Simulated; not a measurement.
# Cs3Sb: structure types compared, part 2 of 2

Aim: relax 2 candidate structures of Cs3Sb by the same steps and rank them by energy.

DFT PBE, scalar-relativistic, plane waves, PAW. Earlier steps stand in the parts before.

## Step 6: Probe: one point at the start (candidate B)

File input.yaml:

```yaml
crystal:
  lattice:
    - [-2.8097417389, 2.8097417389, 6.2763062219]
    - [2.8097417389, -2.8097417389, 6.2763062219]
    - [2.8097417389, 2.8097417389, -6.2763062219]
  atoms:
    - { symbol: Cs, position: [0.5, 0.5, 0.0] }
    - { symbol: Cs, position: [0.25, 0.75, 0.5] }
    - { symbol: Cs, position: [0.75, 0.25, 0.5] }
    - { symbol: Sb, position: [0.0, 0.0, 0.0] }
basis:
  ecutwfc: 420
kpoints:
  mp_grid: { grid: [4, 4, 4] }
hamiltonian:
  xc: pbe
scf:
  occupations: { method: gaussian, width: 0.1 }
  lower_state_search: "off"
output:
  forces: true
  stress: true
  eigenvalues: true
```

Run with:

```bash
> dft run input.yaml --threads 1 --pin off --max-ram 2560MiB --backend cpu --events-out ev --progress --plain --runs-dir out
```

What it wrote, shortened:

```text
[...]
SCF converged after 6 iterations
Free energy (F): -23497.661906 eV
[...]
E sigma→0 (E₀):  -23497.660882 eV
Entropy (-TS):   -0.002048 eV (-0.512 meV/atom)
Fermi energy:    6.455514 eV
[...]
--- Forces (eV/Å), atoms counted from 1 ---
  atom   1  Cs     0.00000000     0.00000000     0.00000000
  atom   2  Cs     0.00000000     0.00000000     0.00000000
  atom   3  Cs     0.00000000     0.00000000     0.00000000
  atom   4  Sb     0.00000000     0.00000000     0.00000000
[...]
--- Stress (GPa, compression-positive) ---
        1.822333       0.000000       0.000000
        0.000000       1.822333      -0.000000
        0.000000       0.000000      -2.097685
  P = ⅓ Tr σ = 0.5157 GPa (5.157 kbar)
--- Band table (eV; the first three rows and the last of 13) ---
[... band rows left out ...]
[...]
```

Wall time 3.3 s (1 thread of Intel Xeon Platinum 8488C (Sapphire Rapids), shared host); peak memory 0.49 GiB.

Read-out: pressure 0.5 GPa, largest force 0.00 eV/Å, gap on this mesh none (metal). By this gap the next run takes a mesh of 12×12×12.

## Step 7: The relaxation (candidate B)

Changes to input.yaml since step 6:

```diff
@@ -13,3 +13,3 @@
 kpoints:
-  mp_grid: { grid: [4, 4, 4] }
+  mp_grid: { grid: [12, 12, 12] }
 hamiltonian:
@@ -18,3 +18,2 @@
   occupations: { method: gaussian, width: 0.1 }
-  lower_state_search: "off"
 output:
@@ -23 +22,6 @@
   eigenvalues: true
+relax:
+  adjacent_minimum: "off"
+  f_tol: 0.01
+  max_steps: 80
+  cell: { stress_tol: 0.05 }
```

Run with:

```bash
> dft run input.yaml --threads 1 --pin off --max-ram 2560MiB --backend cpu --events-out ev --progress --plain --runs-dir out
```

What it wrote:

```text
Warning: RAYON_NUM_THREADS=1 ignored (pool sized by the plan → 1); use --threads N
Engine: dft, x86_64-unknown-linux-gnu
Pseudopotentials: kind: paw
Pseudopotential: Cs, paw, valence charge 9, recommended cutoff 420 eV (normal), Cs.paw
Pseudopotential: Sb, paw, valence charge 15, recommended cutoff 420 eV (normal), Sb.paw
Functional definition: PBE
  parameter kappa = 0.804
  parameter beta = 0.06672455060314922
  exchange = pbe_x(kappa = kappa, mu = beta*pi^2/3)
  correlation = pbe_c(beta = beta)
Crystal: 4 atoms, lattice volume = 198.197 Å³
Basis set: ecut = 420 eV, 3885 PW (Γ), exchange–correlation on 100×100×100 points (8 copies of the dense FFT grid, shifted against one another)
Bands: 26, of which v1, the nominal top of the filled ones, is band 21 counted from 1 (20 counted from 0)
Symmetry: 16 space group operations
Space group: I4/mmm (ITA 139), of the structure as read, at distance tolerance 5.8e-5 Å
k-points: 163 of 1728
Non-local potential: Cs, projectors of the file, l = 0: 3, l = 1: 2, l = 2: 2, l = 3: 2
Non-local potential: Sb, projectors of the file, l = 0: 2, l = 1: 2, l = 2: 2, l = 3: 2
PAW form: soft (Blöchl's): semilocal exchange-correlation on the pseudo side does not see the compensation charge
PAW one-centre angular grid: Cs, 194 points (default); XC on 64 Gauss nodes
PAW one-centre angular grid: Sb, 590 points (default); XC on 64 Gauss nodes
Initial density: superposition of atomic densities (neutral atoms: chi_scale 0, normalization atom), corrected by the library's trained network
Initial wavefunctions: pseudopotential atomic-orbital guess
Functional: x = pbe(κ = 0.804, μ = 0.2195149727645171), c = pbe(β = 0.06672455060314922)
SCF iter   1: F=—  HF=-23497.664351 eV  |F-HF|=—  |Δ(HF+E_count)|=         —  Δρ=2.45e-3  dr2=6.44e-2  ethr=1.77e-3  ⟨swp⟩=9.9  Hψ=22867  notcnv=0
preconditioner: auto → Kerker (q_TF=auto, 2.107 Å⁻¹)  [metal: Δε(μ)=0.016 eV  Ē_g=9.559 eV  σ=0.100 eV  W_gap=0.09  n_scr=32 (ndim 8)  ℏωp=13.4 eV  f_vac=0.000  D(μ)=0.88/eV (n_scr^D=0)]
SCF iter   2: F=—  HF=-23497.657983 eV  |F-HF|=—  |Δ(HF+E_count)|=   6.37e-3  Δρ=1.29e-3  dr2=1.89e-2  ethr=1.53e-4  ⟨swp⟩=1.6  Hψ=5727  notcnv=0  defer=1
SCF iter   3: F=—  HF=-23497.654830 eV  |F-HF|=—  |Δ(HF+E_count)|=   3.15e-3  Δρ=5.19e-4  dr2=3.35e-3  ethr=4.49e-5  ⟨swp⟩=2.0  Hψ=4598  notcnv=0  defer=1
SCF iter   4: F=—  HF=-23497.654275 eV  |F-HF|=—  |Δ(HF+E_count)|=   5.55e-4  Δρ=2.40e-4  dr2=5.20e-4  ethr=7.97e-6  ⟨swp⟩=2.0  Hψ=4778  notcnv=0  defer=1
SCF iter   5: F=—  HF=-23497.654182 eV  |F-HF|=—  |Δ(HF+E_count)|=   9.29e-5  Δρ=8.60e-5  dr2=3.78e-5  ethr=1.24e-6  ⟨swp⟩=2.8  Hψ=6570  notcnv=0  defer=1
SCF iter   6: F=—  HF=-23497.654181 eV  |F-HF|=—  |Δ(HF+E_count)|=   1.03e-6  Δρ=3.14e-5  dr2=5.80e-6  ethr=9.01e-8  ⟨swp⟩=2.4  Hψ=6145  notcnv=0  defer=2
SCF iter   7: F=—  HF=-23497.654181 eV  |F-HF|=—  |Δ(HF+E_count)|=   1.01e-7  Δρ=1.00e-5  dr2=5.10e-7  ethr=1.38e-8  ⟨swp⟩=2.2  Hψ=5731  notcnv=0  defer=2
SCF iter   8: F=-23497.654181 eV  HF=-23497.654181 eV  |F-HF|=7.08e-9  |Δ(HF+E_count)|=   1.44e-7  Δρ=3.47e-6  dr2=7.80e-8  ethr=2.38e-10  ⟨swp⟩=10.6  Hψ=22579  notcnv=0
SCF 1 converged in 8 iterations: F = -23497.654181 eV  dr2 = 7.80e-8
relax step   1: F+E_penalty+E_count = -23497.65418082 eV  Δ(F+E_penalty+E_count) = +0.000e0 eV  max|allowed force component| = 3.469e-18 eV/Å  Δτ_max = 0.0000 Å  P = +0.559 GPa  Ω = 198.197 Å³  (8 SCF iters, dr2 threshold 1.00e-7 eV, accepted)
Crystal: 4 atoms, lattice volume = 202.071 Å³
Basis set: ecut = 420 eV, 3981 PW (Γ), exchange–correlation on 100×100×100 points (8 copies of the dense FFT grid, shifted against one another)
Initial density: handed on by an earlier stage of this run
Initial wavefunctions: those handed on with the density
iter 1 solved again at ethr=1.79e-5 eV; its pass at ethr=3.10e-3 eV (dr2=7.52e-3 eV) is discarded
SCF iter   1: F=—  HF=-23497.861029 eV  |F-HF|=—  |Δ(HF+E_count)|=         —  Δρ=1.24e-3  dr2=8.69e-3  ethr=1.79e-5  ⟨swp⟩=2.2  Hψ=28689  notcnv=0
preconditioner: auto → Kerker (q_TF=auto, 2.100 Å⁻¹)  [metal: Δε(μ)=0.059 eV  Ē_g=9.594 eV  σ=0.100 eV  W_gap=0.32  n_scr=32 (ndim 8)  ℏωp=13.3 eV  f_vac=0.000  D(μ)=0.50/eV (n_scr^D=0)]
SCF iter   2: F=—  HF=-23497.859701 eV  |F-HF|=—  |Δ(HF+E_count)|=   1.33e-3  Δρ=7.35e-4  dr2=3.12e-3  ethr=1.79e-5  ⟨swp⟩=2.0  Hψ=4578  notcnv=0
SCF iter   3: F=—  HF=-23497.859103 eV  |F-HF|=—  |Δ(HF+E_count)|=   5.97e-4  Δρ=1.85e-4  dr2=2.61e-4  ethr=7.43e-6  ⟨swp⟩=2.0  Hψ=4872  notcnv=0
SCF iter   4: F=—  HF=-23497.859078 eV  |F-HF|=—  |Δ(HF+E_count)|=   2.57e-5  Δρ=8.61e-5  dr2=6.65e-5  ethr=6.21e-7  ⟨swp⟩=2.4  Hψ=5473  notcnv=0
SCF iter   5: F=—  HF=-23497.859058 eV  |F-HF|=—  |Δ(HF+E_count)|=   1.93e-5  Δρ=3.04e-5  dr2=5.97e-6  ethr=1.58e-7  ⟨swp⟩=2.5  Hψ=6721  notcnv=0
SCF iter   6: F=—  HF=-23497.859058 eV  |F-HF|=—  |Δ(HF+E_count)|=   4.72e-7  Δρ=1.09e-5  dr2=9.33e-7  ethr=1.42e-8  ⟨swp⟩=2.7  Hψ=6847  notcnv=0
SCF iter   7: F=-23497.859058 eV  HF=-23497.859058 eV  |F-HF|=3.09e-9  |Δ(HF+E_count)|=   4.51e-8  Δρ=3.37e-6  dr2=5.05e-8  ethr=9.52e-10  ⟨swp⟩=8.1  Hψ=20879  notcnv=0
the search or the solves at the SCF's close seem to have found levels that the self-consistency loop had missed (the run counts 1). By its estimate they hold under 1e-12 electrons; where the run keeps them, the occupations were computed again with them
SCF 2 converged in 7 iterations: F = -23497.859058 eV  dr2 = 5.05e-8
relax step   2: F+E_penalty+E_count = -23497.85905808 eV  Δ(F+E_penalty+E_count) = -2.049e-1 eV  max|allowed force component| = 1.735e-18 eV/Å  Δτ_max = 0.0000 Å  P = +0.213 GPa  Ω = 202.071 Å³  energy of the carried Pulay correction = -1.096e-4 eV  (7 SCF iters, dr2 threshold 4.00e-7 eV, accepted)
Crystal: 4 atoms, lattice volume = 201.498 Å³
Basis set: ecut = 420 eV, 3935 PW (Γ), exchange–correlation on 100×100×100 points (8 copies of the dense FFT grid, shifted against one another)
iter 1 solved again at ethr=8.22e-6 eV; its pass at ethr=3.10e-3 eV (dr2=3.45e-3 eV) is discarded
SCF iter   1: F=—  HF=-23497.994120 eV  |F-HF|=—  |Δ(HF+E_count)|=         —  Δρ=1.02e-3  dr2=3.72e-3  ethr=8.22e-6  ⟨swp⟩=2.5  Hψ=29091  notcnv=0
preconditioner: auto → Kerker (q_TF=auto, 2.101 Å⁻¹)  [metal: Δε(μ)=0.036 eV  Ē_g=9.642 eV  σ=0.100 eV  W_gap=0.20  n_scr=30 (ndim 8)  ℏωp=13.3 eV  f_vac=0.000  D(μ)=0.26/eV (n_scr^D=0)]
SCF iter   2: F=—  HF=-23497.994037 eV  |F-HF|=—  |Δ(HF+E_count)|=   8.35e-5  Δρ=6.70e-4  dr2=2.15e-3  ethr=8.22e-6  ⟨swp⟩=1.0  Hψ=4238  notcnv=0
SCF iter   3: F=—  HF=-23497.993901 eV  |F-HF|=—  |Δ(HF+E_count)|=   1.36e-4  Δρ=1.95e-4  dr2=3.55e-4  ethr=5.12e-6  ⟨swp⟩=2.3  Hψ=5847  notcnv=0
SCF iter   4: F=—  HF=-23497.993833 eV  |F-HF|=—  |Δ(HF+E_count)|=   6.80e-5  Δρ=6.69e-5  dr2=2.30e-5  ethr=8.45e-7  ⟨swp⟩=2.7  Hψ=6277  notcnv=0
SCF iter   5: F=—  HF=-23497.993830 eV  |F-HF|=—  |Δ(HF+E_count)|=   2.92e-6  Δρ=2.43e-5  dr2=2.36e-6  ethr=5.47e-8  ⟨swp⟩=2.0  Hψ=6229  notcnv=0
SCF iter   6: F=-23497.993832 eV  HF=-23497.993832 eV  |F-HF|=3.89e-8  |Δ(HF+E_count)|=   1.44e-6  Δρ=6.69e-6  dr2=1.78e-7  ethr=9.52e-10  ⟨swp⟩=8.9  Hψ=23228  notcnv=0
SCF 3 converged in 6 iterations: F = -23497.993832 eV  dr2 = 1.78e-7
relax step   3: F+E_penalty+E_count = -23497.99383159 eV  Δ(F+E_penalty+E_count) = -1.348e-1 eV  max|allowed force component| = 8.674e-18 eV/Å  Δτ_max = 0.0000 Å  P = +0.149 GPa  Ω = 201.498 Å³  energy of the carried Pulay correction = -8.525e-5 eV  (6 SCF iters, dr2 threshold 4.00e-7 eV, accepted)
[... from here on, the SCF cycles and remarks between the steps are left out ...]
relax step   4: F+E_penalty+E_count = -23498.07638285 eV  Δ(F+E_penalty+E_count) = -8.255e-2 eV  max|allowed force component| = 1.128e-17 eV/Å  Δτ_max = 0.0000 Å  P = +0.170 GPa  Ω = 200.180 Å³  energy of the carried Pulay correction = -3.857e-5 eV  (6 SCF iters, dr2 threshold 4.00e-7 eV, accepted)
relax step   5: F+E_penalty+E_count = -23498.12420972 eV  Δ(F+E_penalty+E_count) = -4.783e-2 eV  max|allowed force component| = 1.648e-17 eV/Å  Δτ_max = 0.0000 Å  P = +0.078 GPa  Ω = 201.176 Å³  energy of the carried Pulay correction = -6.039e-5 eV  (6 SCF iters, dr2 threshold 4.00e-7 eV, accepted)
relax step   6: F+E_penalty+E_count = -23498.13506546 eV  Δ(F+E_penalty+E_count) = -1.086e-2 eV  max|allowed force component| = 9.975e-18 eV/Å  Δτ_max = 0.0000 Å  P = -0.024 GPa  Ω = 201.619 Å³  energy of the carried Pulay correction = -6.638e-5 eV  (6 SCF iters, dr2 threshold 9.42e-8 eV, accepted)
relax step   7: F+E_penalty+E_count = -23498.13524262 eV  Δ(F+E_penalty+E_count) = -1.772e-4 eV  max|allowed force component| = 4.770e-18 eV/Å  Δτ_max = 0.0000 Å  P = -0.001 GPa  Ω = 201.417 Å³  energy of the carried Pulay correction = -6.109e-5 eV  (7 SCF iters, accepted)
relax step   8: F+E_penalty+E_count = -23498.14567015 eV  Δ(F+E_penalty+E_count) = -1.043e-2 eV  max|allowed force component| = 8.240e-18 eV/Å  Δτ_max = 0.0000 Å  P = +0.106 GPa  Ω = 201.417 Å³  stress off target by 1.59e-1 GPa  SCF on the basis re-selected at this cell (its energy is not comparable with the rows above)  (6 SCF iters)
relax step   9: F+E_penalty+E_count = -23498.14933313 eV  Δ(F+E_penalty+E_count) = -3.663e-3 eV  max|allowed force component| = 1.691e-17 eV/Å  Δτ_max = 0.0000 Å  P = +0.050 GPa  Ω = 202.551 Å³  energy of the carried Pulay correction = -3.585e-5 eV  (5 SCF iters, dr2 threshold 6.29e-8 eV, accepted)
relax step  10: F+E_penalty+E_count = -23498.15022722 eV  Δ(F+E_penalty+E_count) = -8.941e-4 eV  max|allowed force component| = 1.735e-18 eV/Å  Δτ_max = 0.0000 Å  P = +0.007 GPa  Ω = 203.440 Å³  energy of the carried Pulay correction = -6.493e-5 eV  (6 SCF iters, dr2 threshold 1.32e-8 eV, accepted)
iter 1 solved again at ethr=3.89e-6 eV; its pass at ethr=3.10e-3 eV (dr2=1.63e-3 eV) is discarded
SCF iter   1: F=—  HF=-23498.150280 eV  |F-HF|=—  |Δ(HF+E_count)|=         —  Δρ=1.54e-5  dr2=6.97e-8  ethr=3.89e-6  ⟨swp⟩=3.0  Hψ=31307  notcnv=0
eigensolver tolerance schedule: the retry pair's looser diagonalisation over-reported the residual by 23450.69 of it (diagonalisation noise at an unbounded share of the residual, at the tolerance the schedule requests for it); recorded, not acted on — ethr = c·dr2/N_el stays at c = 1.0e-1
preconditioner: auto → Resta (q_TF=auto, 2.097 Å⁻¹)  ε∞=2.9  [insulator: Δε(μ)=0.625 eV  Ē_g=9.688 eV  σ=0.100 eV  W_gap=1.00  n_scr=26 (ndim 8)  ℏωp=13.3 eV  f_vac=0.000  D(μ)=0.00/eV (n_scr^D=0)  ε∞_Penn≈2.9]
SCF iter   2: F=—  HF=-23498.150260 eV  |F-HF|=—  |Δ(HF+E_count)|=   1.99e-5  Δρ=7.91e-6  dr2=2.07e-8  ethr=1.66e-10  ⟨swp⟩=4.3  Hψ=11828  notcnv=0
SCF iter   3: F=—  HF=-23498.150260 eV  |F-HF|=—  |Δ(HF+E_count)|=   1.34e-7  Δρ=3.32e-6  dr2=2.96e-9  ethr=4.93e-11  ⟨swp⟩=2.0  Hψ=7012  notcnv=0
SCF iter   4: F=—  HF=-23498.150260 eV  |F-HF|=—  |Δ(HF+E_count)|=   2.88e-8  Δρ=2.41e-7  dr2=5.68e-11  ethr=7.05e-12  ⟨swp⟩=2.0  Hψ=7172  notcnv=0
SCF iter   5: F=-23498.150260 eV  HF=-23498.150260 eV  |F-HF|=1.09e-11  |Δ(HF+E_count)|=  7.28e-11  Δρ=7.48e-8  dr2=1.35e-11  ethr=1.00e-12  ⟨swp⟩=5.8  Hψ=16768  notcnv=0
SCF 11 converged in 5 iterations: F = -23498.150260 eV  dr2 = 1.35e-11
relax step  11: F+E_penalty+E_count = -23498.15026030 eV  Δ(F+E_penalty+E_count) = -3.307e-5 eV  max|allowed force component| = 4.770e-18 eV/Å  Δτ_max = 0.0000 Å  P = +0.006 GPa  Ω = 203.440 Å³  stress off target by 6.47e-3 GPa  SCF on the basis re-selected at this cell (its energy is not comparable with the rows above)  (5 SCF iters)
basis re-selected at this cell: Δ(F+E_penalty+E_count) = -3.307e-5 eV, ΔP = -0.001 GPa vs the last step (what re-selecting the basis moved, of the pressure what is left beyond the Pulay correction that the steps carried, after the strain that the cell walked since its last selection, with what the two solves' SCF thresholds leave and, on support functions, any second-order correction that the steps lacked; it is no measure of the basis error at this ecutwfc). This SCF's stress stands 6.47e-3 GPa from its target on what of the cell is left free (relax.cell.stress_tol is 5.00e-2 GPa) and its largest allowed force component is 4.77e-18 eV/Å (relax.f_tol is 1.00e-2 eV/Å): within both
SCF converged after 5 iterations
Free energy (F): -23498.150260 eV
Harris-Foulkes:  -23498.150260 eV  (|F-HF|=1.09e-11)
Internal energy: -23498.150260 eV  (E = F + TS)
E sigma→0 (E₀):  -23498.150260 eV
Entropy (-TS):   -0.000000 eV (-0.000 meV/atom)
Fermi energy:    6.104743 eV
--- Per-component energies (eV) ---
  E_band       = -357.824131
  E_kinetic    = 633.842449
  E_local      = -2779.849212  (includes V_loc(G=0)·N_el)
  E_nonlocal   = 453.178671
  E_hartree    = 1184.730968
  E_xc         = -661.357537
  E_vxc        = -475.746208  (∫ρ·V_xc dr)
  E_paw        = -19776.586745  (= ΣΔE_a)
  E_vpaw       = -558.711705  (= ΣTr[D̂ρ^β])
  E_aug_tail   = -0.000006  (compensation charges beyond the density's cutoff)
  E_ewald      = -2552.108849
  E_smearing   = -0.000000  (= −TS)
  E_closure    = 0.000000  (closes the sum)
  Σ components = -23498.150260   (vs F -23498.150260, Δ=0.00e0)
--- Forces (eV/Å), atoms counted from 1 ---
  atom   1  Cs     0.00000000     0.00000000     0.00000000
  atom   2  Cs     0.00000000    -0.00000000     0.00000000
  atom   3  Cs     0.00000000    -0.00000000     0.00000000
  atom   4  Sb     0.00000000     0.00000000     0.00000000
  max |Σ_I F_I| component: 1.56e-17 eV/Å
--- Stress (GPa, compression-positive) ---
        0.006470       0.000000       0.000000
        0.000000       0.006470       0.000000
        0.000000       0.000000       0.006071
  P = ⅓ Tr σ = 0.0063 GPa (0.063 kbar)
--- Band table (eV; the first three rows and the last of 163) ---
  k-point 0: bands = ["-21.2932", "-21.2932", "-21.2931", "-21.2899", "-21.2899", "-17.7326", "-16.8102", "-16.7744", "-4.6559", "-4.6557", "-4.6557", "-3.8193", "-3.8193", "-3.8189", "-3.4630", "-3.4630", "-3.4630", "-1.4255", "5.4145", "5.4147", "5.4147", "6.3987", "7.0045", "7.0050", "8.9101", "8.9102"]
  k-point 1: bands = ["-21.2932", "-21.2932", "-21.2931", "-21.2899", "-21.2899", "-17.7317", "-16.8101", "-16.7755", "-4.6663", "-4.6661", "-4.6518", "-3.8084", "-3.8081", "-3.7989", "-3.5021", "-3.4618", "-3.4617", "-1.4020", "5.2197", "5.4371", "5.4373", "6.6452", "7.0469", "7.1784", "8.7600", "8.8783"]
  k-point 2: bands = ["-21.2932", "-21.2932", "-21.2931", "-21.2899", "-21.2899", "-17.7292", "-16.8101", "-16.7786", "-4.6938", "-4.6935", "-4.6402", "-3.7776", "-3.7773", "-3.7425", "-3.6043", "-3.4606", "-3.4605", "-1.3454", "4.9457", "5.5000", "5.5001", "7.0526", "7.1733", "7.6822", "8.3562", "8.7946"]
  k-point 162: bands = ["-21.2932", "-21.2932", "-21.2932", "-21.2899", "-21.2899", "-17.7188", "-16.8098", "-16.7913", "-4.7956", "-4.7956", "-4.5718", "-3.9828", "-3.5839", "-3.5839", "-3.5345", "-3.5345", "-3.4979", "-1.2099", "4.9846", "5.7736", "5.7736", "6.9650", "7.2191", "8.3474", "8.4830", "8.4830"]
--- Relaxed structure (9 steps of the walk, 9 accepted, 2 SCFs on fresh bases) ---
  F+E_penalty+E_count = -23498.15026030 eV   max|allowed force component| = 4.770e-18 eV/Å   (the final SCF, on the basis selected at the relaxed cell)
  cell:  # Å, volume = 203.4403 Å³
    - [-3.3006487968908593, 3.3006487968908593, 4.668511113028433]
    - [3.3006487968908593, -3.3006487968908593, 4.668511113028433]
    - [3.3006487968908593, 3.3006487968908593, -4.668511113028433]
  atoms:
    - { symbol: Cs, position: [0.49999999999999994, 0.49999999999999994, 2.274462462213247e-35] }
    - { symbol: Cs, position: [0.24999999999999994, 0.7500000000000001, 0.5000000000000001] }
    - { symbol: Cs, position: [0.7500000000000001, 0.24999999999999994, 0.5000000000000001] }
    - { symbol: Sb, position: [2.1911867069024732e-35, -5.532801010729524e-36, 1.539578941059385e-35] }
```

Wall time 6.3 min (1 thread of Intel Xeon Platinum 8488C (Sapphire Rapids), shared host); peak memory 0.99 GiB.

The steps of the relaxation:

```
step  E - E(step 1) (eV/cell)  largest force component (eV/Å)  pressure (GPa)  volume (Å³)
   1                   0.0000                          0.0000            0.56       198.20
   2                  -0.2049                          0.0000            0.21       202.07
   3                  -0.3397                          0.0000            0.15       201.50
   4                  -0.4222                          0.0000            0.17       200.18
   5                  -0.4700                          0.0000            0.08       201.18
   6                  -0.4809                          0.0000           -0.02       201.62
   7                  -0.4811                          0.0000            0.00       201.42
   8                  -0.4915                          0.0000            0.11       201.42
   9                  -0.4952                          0.0000            0.05       202.55
  10                  -0.4960                          0.0000            0.01       203.44
  11                  -0.4961                          0.0000            0.01       203.44
```

Step 1 is the start. Steps 8, 11 each repeat the geometry before them on a plane-wave basis chosen anew, so the energy can jump there without any move.

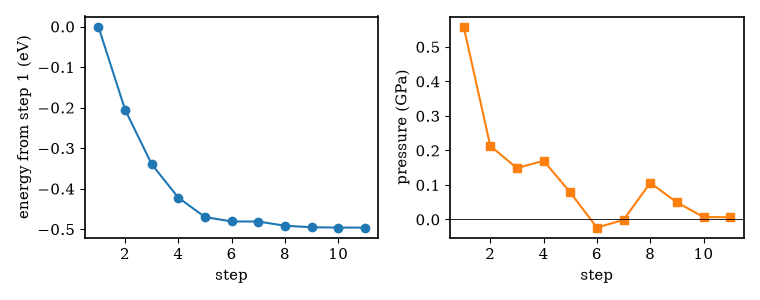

Energy and pressure along the relaxation.

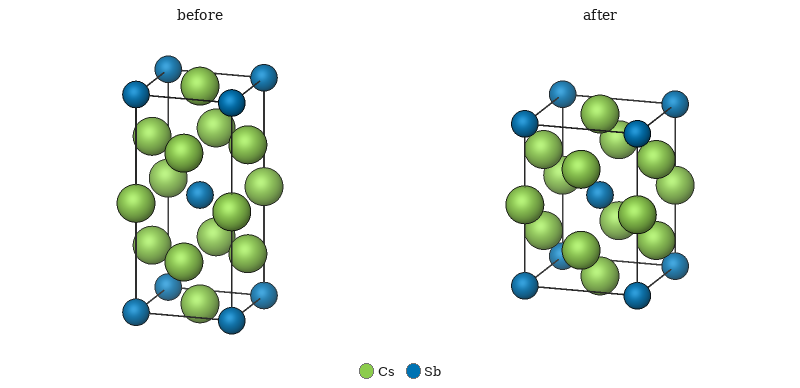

The structure before (left) and after (right) the relaxation, drawn at the same scale.

Lengths and angles in the start's conventional setting:

|  | before | after | change |
| --- | --- | --- | --- |
| a (Å) | 5.619 | 6.601 | +17.5 % |
| b (Å) | 5.619 | 6.601 | +17.5 % |
| c (Å) | 12.553 | 9.337 | -25.6 % |
| volume (Å³/atom) | 49.55 | 50.86 | +2.6 % |
| shortest distance (Å) | 3.974 | 4.043 | +1.7 % |
| space group (0.01 Å) | I4/mmm | Fm-3m | changed |

## Step 8: Ranking

What follows sums up all 2 parts. Changes of volume or cell count from the first structure of part 1.

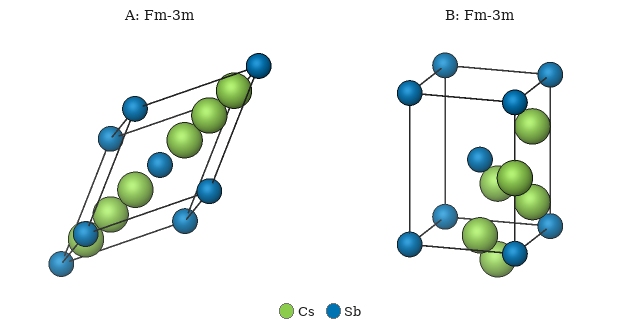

The relaxed structures, one cell each, at one scale.

Formation energies count from the elements, computed with the same settings in runs not shown here.

```
candidate                                                             start  space group at the end  atoms  volume (Å³/atom)  energy above the lowest (meV/atom)  gap on the mesh (eV)  formation energy (eV/atom)
        B                              TiAl3 (D0_22) type (I4/mmm, No. 139)                   Fm-3m      4             50.86                                 0.0                  0.63                      -0.343
        A  structure listed in a database for this formula (Fm-3m, No. 225)                   Fm-3m      4             50.84                                 0.0                  0.63                      -0.343
```

**Reading.** B and A end within 0.1 meV/atom of each other in the same space group, most likely the same structure. The ranking holds among these candidates alone. Candidate B ended in another space group than at the start: I4/mmm to Fm-3m. With -0.34 eV/atom the lowest lies under the elements, which doesn't yet make it stable against other compounds of them. These runs have no spin-orbit coupling; with Sb it would split and shift bands.
